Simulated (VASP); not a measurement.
# How the atoms sit in ScCl

ScCl, trigonal, space group R3̄m (No. 166), a = 3.449 Å and c = 27.131 Å. This is the relaxed structure, by PBEsol in VASP.

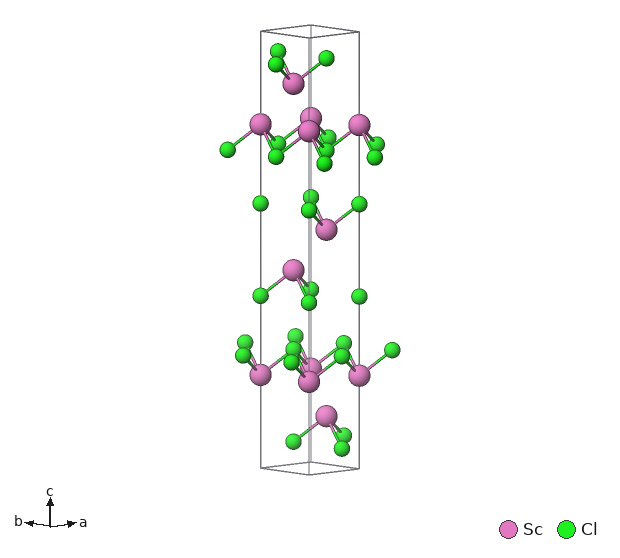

Thin lines mark the conventional cell. Atoms beyond the cell are drawn where they complete the neighbours of those inside.

Each Sc has three Cl neighbours, 2.56 Å away. Each Cl is bound to three Sc. The bonds drawn link the atoms into layers; none run from one layer to the next.

With 6 formula units in a cell of 279.5 Å³ the density is 2.87 g/cm³.

Measured cost: 4.2 min on 4 MPI ranks of Intel Xeon 6975P-C (Granite Rapids), shared host (VASP, cell relaxation, PBEsol, ScCl, 4 atoms, k-mesh 16×16×16, cutoff 520 eV).
